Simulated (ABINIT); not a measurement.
# Bands of PbI₂ along high-symmetry lines

PbI₂, trigonal, space group P3̄m1 (No. 164), a = 4.555 Å and c = 6.977 Å. The bands below were computed with PBE in ABINIT (a plane-wave cutoff of 925 eV). Dots are the computed points. Zero is the top of the valence band.

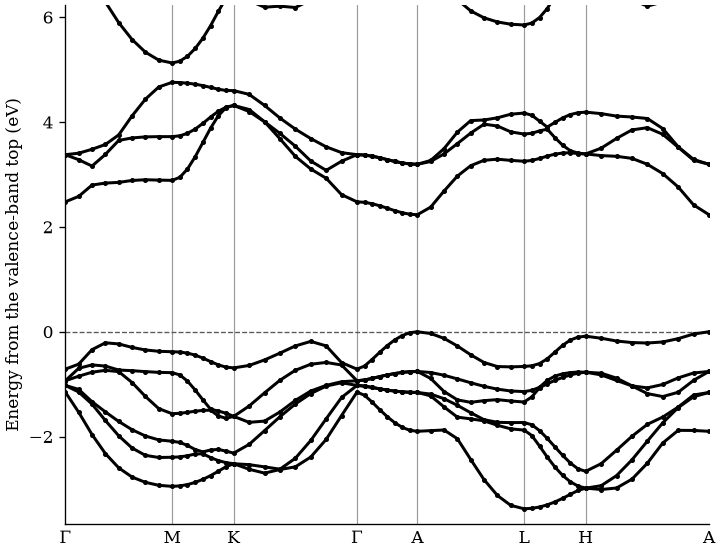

**Where on the path is the highest filled state?** At A.

**Where does the lowest empty state lie?** At A.

**Is the gap on this path direct, and how large is it?** Direct, 2.23 eV.

Gaps from PBE tend to fall short of measured ones, often by a third or more. The run leaves out spin–orbit coupling, which for Pb and I splits and shifts bands noticeably.

Wall times in the study that this comes from, which may hold more runs than are used here (ABINIT, PBE, PbI2, 3 atoms, cutoff 34 Ha), all on 8 MPI ranks of AMD EPYC 7R43 (Zen 3), shared host:

| run | k-mesh | wall time |
| --- | --- | --- |
| SCF | 6×6×4 | 92 s |
| bands | – | 1.7 min |

Each time is that of one step. Some steps read the files of earlier runs, which need not all be listed here.
